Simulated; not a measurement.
**MoSeS (2H monolayer (Janus)): spin-orbit coupling beyond the local functionals**

How far does spin-orbit coupling move the gap of MoSeS (2H monolayer (Janus))?

Method: density functionals with and without spin-orbit coupling, plane waves, PAW.

**What was measured.**

- Gap 1.755 eV: optical gap, A-exciton transition energy from PL; photoluminescence; 77 K; monolayer (exfoliated MoSe2 monolayer thermally sulfurized at 800 C) on SiO2/Si (“Lifetime of Excitons in Janus Monolayer MoSSe Prepared from Exfoliated MoSe2”, 2021, arxiv:2112.11211).

### Step 1. Starting point

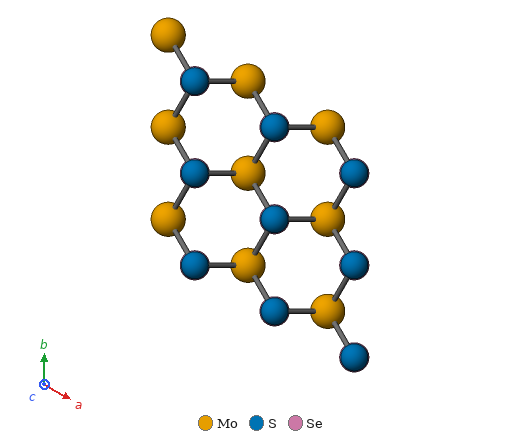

Start, viewed from above; molybdenum orange, sulfur blue, selenium pink. 3×3×1 cells are drawn.

The cell holds 3 atoms: 1 Mo, 1 S and 1 Se. Its edges and angles: a = 3.252 Å, b = 3.252 Å, c = 30.775 Å, α = 90.0°, β = 90.0°, γ = 120.0°. Vacuum lies along c.

The structure was relaxed with PBE. The runs that relaxed it are not among those shown. The default PAW set here is soft_2. Its files were made with PBE. The Coulomb interaction is cut off across the vacuum.

### Step 2. HSE06, 6×6×1 mesh

This step: DFT, HSE06, plane waves, PAW.

input.yaml

```yaml
crystal:
  lattice:
    - [3.2515680678, 0.0, 0.0]
    - [-1.6257840339, 2.8159405489, 0.0]
    - [0.0, 0.0, 30.7751202832]
  atoms:
    - { symbol: Mo, position: [0.3333333333, 0.6666666667, 0.2943488617] }
    - { symbol: S, position: [0.6666666667, 0.3333333333, 0.3439808437] }
    - { symbol: Se, position: [0.6666666667, 0.3333333333, 0.2390023652] }
  periodic: [true, true, false]
kpoints:
  mp_grid: { grid: [6, 6, 1] }
  band_path:
    path: [[0.0, 0.0, 0.0], [0.5, 0.0, 0.0], [0.3333333333, 0.3333333333, 0.0]]
    npoints: 1
hamiltonian:
  xc: hse06
scf:
  occupations: { method: fixed }
  n_extra_bands: 5
output:
  eigenvalues: true
```

The run is started by

```
$ dft run input.yaml --threads 3 --pin off --max-ram 92160MiB --backend cuda --events-out ev --progress --plain --runs-dir out --devices 1 --max-vram 13GiB
```

Numbers of over 12 decimals in the logs are rounded to 6 here.

What it wrote:

```text
scf.n_extra_bands = 5 over 18 filled bands (N_el = 36.0): the run solves 23 bands
GPUs: using 1 of 1 available (devices: 1).
Engine: dft, x86_64-unknown-linux-gnu
Pseudopotentials: kind: paw
Pseudopotential: Mo, paw, valence charge 14, recommended cutoff 420 eV (normal), Mo.paw
Pseudopotential: S, paw, valence charge 6, recommended cutoff 420 eV (normal), S.paw
Pseudopotential: Se, paw, valence charge 16, recommended cutoff 420 eV (normal), Se.paw
Functional definition: HSE06
  parameter a = 0.25
  parameter omega = 0.11/bohr
  exchange = pbe_x - a*pbe_x_sr(omega) + a*exact_x_sr(omega)
  correlation = pbe_c
davidson cushion auto → on  (no smearing: the cushion is to keep the highest requested band from converging to the state above it; pin scf.eigensolver.cushion to override)
device memory: the entry about to start is reckoned to put 2.5 GiB on a device that reports 41.4 GiB free (of which the cap on the GPU budget leaves the run 13.0 GiB)
GPU FFT provider: cuFFT
GPU libraries: cuBLAS 13.8.2, cuFFT 12.4.0, cuSOLVER 12.3.4
Crystal: 3 atoms, lattice volume = 281.784 Å³
Basis set: ecut = 420 eV, 5623 PW (Γ)
Bands: 23, of which v1, the nominal top of the filled ones, is band 18 counted from 1 (17 counted from 0)
Symmetry: 6 space group operations
Space group: P3m1 (ITA 156), of the structure as read, at distance tolerance 6.6e-5 Å
k-points: 7 of 36 (time reversal used)
Non-local potential: Mo, projectors of the file, l = 0: 3, l = 1: 2, l = 2: 2, l = 3: 1
Non-local potential: S, projectors of the file, l = 0: 2, l = 1: 2, l = 2: 2
Non-local potential: Se, projectors of the file, l = 0: 2, l = 1: 2, l = 2: 3, l = 3: 1
PAW form: soft (Blöchl's): semilocal exchange-correlation on the pseudo side does not see the compensation charge
PAW frozen core: Mo, regenerated for the run's functional, and the local potential with it (the file was generated under x = pbe(κ = 0.804, μ = 0.219515), c = pbe(β = 0.066725))
PAW frozen core: S, regenerated for the run's functional, and the local potential with it (the file was generated under x = pbe(κ = 0.804, μ = 0.219515), c = pbe(β = 0.066725))
PAW frozen core: Se, regenerated for the run's functional, and the local potential with it (the file was generated under x = pbe(κ = 0.804, μ = 0.219515), c = pbe(β = 0.066725))
PAW one-centre angular grid: Mo, 590 points (default); XC on 64 Gauss nodes
PAW one-centre angular grid: S, 110 points (default); XC on 64 Gauss nodes
PAW one-centre angular grid: Se, 590 points (default); XC on 64 Gauss nodes
Initial density: superposition of atomic densities (neutral atoms: chi_scale 0, normalization atom), corrected by the library's trained network
Initial wavefunctions: pseudopotential atomic-orbital guess
GPU buffer pool allocated for 124416 grid points (all kernels)
[...]
Frozen-core exchange: fock
SCF iter   1: F=—  HF=-11333.443918 eV  |F-HF|=—  |Δ(HF+E_count)|=         —  Δρ=2.66e-5  dr2=2.33e-6  ethr=8.43e-7  ⟨swp⟩=2.4  Hψ=360  notcnv=0
preconditioner: auto → none  [insulator: Δε(μ)=2.014 eV  Ē_g=9.816 eV  n_scr=18 (ndim 8)  ℏωp=9.4 eV  f_vac=0.772]
iter 2 solved again at ethr=4.14e-10 eV; its pass at ethr=6.22e-9 eV (dr2=1.49e-7 eV) is discarded
SCF iter   2: F=—  HF=-11333.443919 eV  |F-HF|=—  |Δ(HF+E_count)|=   5.61e-7  Δρ=1.16e-5  dr2=2.40e-7  ethr=4.14e-10  ⟨swp⟩=3.0  Hψ=936  notcnv=0
SCF iter   3: F=-11333.443919 eV  HF=-11333.443919 eV  |F-HF|=1.02e-9  |Δ(HF+E_count)|=   3.54e-8  Δρ=3.61e-6  dr2=8.87e-8  ethr=4.14e-10  ⟨swp⟩=3.0  Hψ=487  notcnv=0
SCF 3 converged in 3 iterations: F = -11333.443919 eV  dr2 = 8.87e-8
hybrid outer 2: dexx = +4.833e-7 eV, tail = 2.05e-7 eV, Δε = 1.26e-3 eV (about 1.31e-4 eV left of the loop's levels)
device memory: the entry about to start is reckoned to put 1.0 GiB on a device that reports 40.2 GiB free (of which the cap on the GPU budget leaves the run 13.0 GiB)
NSCF: frozen V_eff on 3 k-points
hybrid SCF converged: 2 outer / 11 inner (+5 warm-up), last move |dexx| = 4.83e-7 eV, tail = 2.05e-7 eV
Stability not checked: this state was not tested for a lower state beside it, because the functional holds exact exchange (a hybrid, or Hartree-Fock), whose exchange loop this test does not read (fock_operator; see scf.lower_state_search)
Free energy (F): -11333.443919 eV
Frozen-core exchange: fock
Harris-Foulkes:  -11333.443919 eV  (|F-HF|=1.02e-9)
Internal energy: -11333.443919 eV  (E = F + TS)
E sigma→0 (E₀):  -11333.443919 eV
Fermi energy:    -6.071995 eV
--- Per-component energies (eV) ---
  E_band       = -1186.097083
  E_kinetic    = 663.593318
  E_local      = -82969.747054  (includes V_loc(G=0)·N_el)
  E_nonlocal   = -427.072621
  E_hartree    = 40986.346022
  E_xc         = -308.758547
  E_vxc        = -330.898396  (∫ρ·V_xc dr)
  E_exx        = -121.259805  (= α·E_x^exact, valence–valence)
  E_paw        = -5668.714050  (= ΣΔE_a)
  E_vpaw       = 147.855028  (= ΣTr[D̂ρ^β])
  E_aug_tail   = -0.000560  (compensation charges beyond the density's cutoff)
  E_ewald      = 36513.772951
  E_core_change = -1.603573  (= ΣΔE_core)
  E_smearing   = -0.000000  (= −TS)
  E_closure    = 0.000000  (closes the sum)
  Σ components = -11333.443919   (vs F -11333.443919, Δ=9.09e-12)
--- Band table (eV; the first three rows and the last of 7) ---
  k-point 0: bands = [... 14 lower, -8.2630, -7.4294, -7.4294, -6.1162, -2.5605, -2.5605, -2.2449, -2.2449, ... 1 higher]
  k-point 1: bands = [... 14 lower, -8.6712, -7.8562, -7.4150, -6.4093, -3.3248, -2.8053, -2.7763, -1.9418, ... 1 higher]
  k-point 2: bands = [... 14 lower, -9.1157, -8.0331, -7.4056, -7.1255, -3.3899, -3.3533, -2.0444, -1.2291, ... 1 higher]
  k-point 6: bands = [... 14 lower, -10.0434, -9.3586, -8.5327, -6.0720, -4.0580, -2.4982, -2.0152, -0.5200, ... 1 higher]
  the weakly bound empty levels are not read free of the cell's end (exact_exchange)
```

Run time: 22 s. Hardware: 1 × NVIDIA H100 80GB HBM3 (shared by 6 runs) with 3 threads of AMD EPYC 7R13 (Zen 3), shared host; peak memory 1.5 GiB.

Numbers from this step:

- gap: 2.014 eV
- valence top at: K
- conduction bottom at: K
- least direct gap: 2.014 eV
- exact-exchange fraction: 0.25

The gap is direct, at (0.333, 0.333, 0.000).

### Step 3. HSE06+SOC, 6×6×1 mesh

The many-body steps leave out spin-orbit coupling, so its effect is taken from a two-component run, with twice the bands.

This step: DFT, HSE06 with spin-orbit coupling, plane waves, PAW.

input.yaml, as its differences from that of step 2:

```diff
@@ -19,3 +19,6 @@
   occupations: { method: fixed }
-  n_extra_bands: 5
+  n_extra_bands: 10
+magnetization:
+  noncollinear: true
+  spin_orbit: true
 output:
```

What it wrote:

```text
[...]
GPUs: using 1 of 1 available (devices: 1).
[...]
non-collinear run that drives no moment, with spin-orbit: no starting moment large enough to seed its density (crystal.atoms[].spin), no starting occupations that ask for one, no magnetisation constraint and no magnetic field, so the semilocal B_xc is pinned to zero
[...]
GPU FFT provider: cuFFT
GPU libraries: cuBLAS 13.8.2, cuFFT 12.4.0, cuSOLVER 12.3.4
Crystal: 3 atoms, lattice volume = 281.784 Å³
Basis set: ecut = 420 eV, 5623 PW (Γ)
Bands: 46, of which v1, the nominal top of the filled ones, is band 36 counted from 1 (35 counted from 0)
Symmetry: 6 space group operations + 6 with time reversal
[...]
k-points: 7 of 36 (time reversal used)
Projection manifold: j_resolved (fully-relativistic pseudo-atomic orbitals)
[...]
GPU buffer pool allocated for 124416 grid points (all kernels)
[...]
SCF iter   8: F=-11330.831470 eV  HF=-11330.831551 eV  |F-HF|=8.11e-5  |Δ(HF+E_count)|=   6.87e-5  Δρ=1.18e-4  dr2=9.21e-5  dr2_m=0.00e0 (ungated)  ethr=1.93e-6  |M|=0.00e0 ∫|m|=0.00e0 μB  |m|>n=0.0e0 m-floor=0.0e0 τ_xc=0.0e0  ⟨swp⟩=4.1  Hψ=965  notcnv=0
SCF 1 stopped early in 8 iterations: F = -11330.831470 eV  dr2 = 9.21e-5
[...]
GPU FFT provider: cuFFT
GPU libraries: cuBLAS 13.8.2, cuFFT 12.4.0, cuSOLVER 12.3.4
Projection manifold: j_resolved (fully-relativistic pseudo-atomic orbitals)
[...]
GPU buffer pool allocated for 124416 grid points (all kernels)
[...]
Frozen-core exchange: fock
SCF iter   1: F=—  HF=-11331.630541 eV  |F-HF|=—  |Δ(HF+E_count)|=         —  Δρ=5.59e-3  dr2=2.02e-1  dr2_m=0.00e0 (ungated)  ethr=2.56e-6  |M|=0.00e0 ∫|m|=0.00e0 μB  |m|>n=0.0e0 m-floor=0.0e0 τ_xc=0.0e0  β_m=0.30  ⟨swp⟩=12.4  Hψ=1670  notcnv=0
[...]
SCF iter   6: F=-11331.600505 eV  HF=-11331.600509 eV  |F-HF|=4.28e-6  |Δ(HF+E_count)|=   9.34e-6  Δρ=2.45e-5  dr2=9.21e-6  dr2_m=0.00e0 (ungated)  ethr=1.35e-7  |M|=0.00e0 ∫|m|=0.00e0 μB  |m|>n=0.0e0 m-floor=0.0e0 τ_xc=0.0e0  ⟨swp⟩=3.4  Hψ=815  notcnv=0
SCF 2 stopped early in 6 iterations: F = -11331.600505 eV  dr2 = 9.21e-6
hybrid outer 1: dexx = +9.954e-3 eV, tail = 7.19e-5 eV
GPU FFT provider: cuFFT
GPU libraries: cuBLAS 13.8.2, cuFFT 12.4.0, cuSOLVER 12.3.4
Projection manifold: j_resolved (fully-relativistic pseudo-atomic orbitals)
GPU buffer pool allocated for 124416 grid points (all kernels)
[...]
Frozen-core exchange: fock
SCF iter   1: F=—  HF=-11331.600669 eV  |F-HF|=—  |Δ(HF+E_count)|=         —  Δρ=4.36e-5  dr2=1.70e-5  dr2_m=0.00e0 (ungated)  ethr=9.98e-7  |M|=0.00e0 ∫|m|=0.00e0 μB  |m|>n=0.0e0 m-floor=0.0e0 τ_xc=0.0e0  β_m=0.30  ⟨swp⟩=2.0  Hψ=714  notcnv=0
[...]
SCF iter   4: F=-11331.600669 eV  HF=-11331.600669 eV  |F-HF|=1.79e-9  |Δ(HF+E_count)|=   3.01e-8  Δρ=5.19e-6  dr2=2.98e-8  dr2_m=0.00e0 (ungated)  ethr=5.48e-10  |M|=0.00e0 ∫|m|=0.00e0 μB  |m|>n=0.0e0 m-floor=0.0e0 τ_xc=0.0e0  ⟨swp⟩=2.1  Hψ=715  notcnv=0
SCF 3 converged in 4 iterations: F = -11331.600669 eV  dr2 = 2.98e-8
[...]
NSCF: frozen V_eff on 3 k-points
[...]
Magnetization: |M| = 0.0000 μB,  M = (+0.0000, +0.0000, +0.0000) μB
Absolute magnetization: 0.0000 μB (∫|m|)
  site 0: m = (+0.0000, +0.0000, +0.0000) μB, |m| = 0.0000 μB  (R = 1.00 Å)
  site 1: m = (+0.0000, +0.0000, +0.0000) μB, |m| = 0.0000 μB  (R = 1.00 Å)
  site 2: m = (+0.0000, +0.0000, +0.0000) μB, |m| = 0.0000 μB  (R = 1.05 Å)
Free energy (F): -11331.600669 eV
Frozen-core exchange: fock
[...]
Internal energy: -11331.600669 eV  (E = F + TS)
E sigma→0 (E₀):  -11331.600669 eV
Fermi energy:    -5.954388 eV
[...]
--- Band table (eV; the first three rows and the last of 7) ---
  k-point 0: bands = [... 32 lower, -7.3489, -7.3489, -6.1042, -6.1042, -2.6341, -2.6341, -2.5109, -2.5109, ... 6 higher]
  k-point 1: bands = [... 32 lower, -7.4545, -7.3397, -6.4134, -6.3913, -3.3308, -3.3184, -2.8644, -2.7787, ... 6 higher]
  k-point 2: bands = [... 32 lower, -7.4098, -7.3902, -7.1153, -7.1076, -3.4353, -3.3811, -3.3382, -3.3209, ... 6 higher]
  k-point 6: bands = [... 32 lower, -8.5447, -8.5181, -6.1784, -5.9544, -4.0742, -4.0419, -2.4995, -2.4865, ... 6 higher]
  the weakly bound empty levels are not read free of the cell's end (exact_exchange)
```

It took 40 s on 1 × NVIDIA H100 80GB HBM3 (shared by 6 runs) with 3 threads; peak memory 1.9 GiB.

Numbers from this step:

```
gap                     : 1.880 eV
valence top at          : K
conduction bottom at    : K
least direct gap        : 1.880 eV
exact-exchange fraction : 0.25
```

The gap stands −0.13 eV against HSE06.

### Step 4. Together

Times are wall times on 1 × NVIDIA H100 80GB HBM3 (shared by 6 runs) with 3 threads of AMD EPYC 7R13 (Zen 3), shared host, good to a factor of about two.

```
level  gap (eV)  with coupling (eV)  change (eV)  time  with coupling
HSE06      2.01                1.88        −0.13  22 s           40 s
```

### Step 5. What came out

| Property | Result |
| --- | --- |
| HSE06 | 2.01 eV |
| HSE06+SOC | 1.88 eV |

What this shows: Spin-orbit coupling changes the gap by −0.13 eV and the least direct gap by −0.13 eV. Against experiment, by HSE06+SOC: the direct gap of 1.88 eV lies +0.13 eV from the measured 1.755 eV (exciton, 77 K, on SiO2/Si, 2021). An exciton line or allowed optical edge lies below the quasiparticle gap by the binding energy; a forbidden edge can push the onset above it. The computed sheet is free-standing; a substrate or cover screens it further and lowers both gap and binding, while the exciton line moves little. The lattice is static and excitons are left out.

[Paths, hosts, dates, memory and timing lines, banners, echoed tables and standing remarks are left out of the program output.]

[Logs are printed without paths, hosts, clocks, repeated set-up lines and the standing remarks that a program may print on its own settings, such as how far it seeks lower states.]

[Runs of the session that timed out or met a known fault of the program may be left out.]

[Cells called generated may have been cut or substituted from an entry of the Crystallography Open Database or the Materials Project.]

[Hosts, paths, dates, database ids (printed as entryN), source tags and the programs' standing remarks are cut or masked in the printed files.]
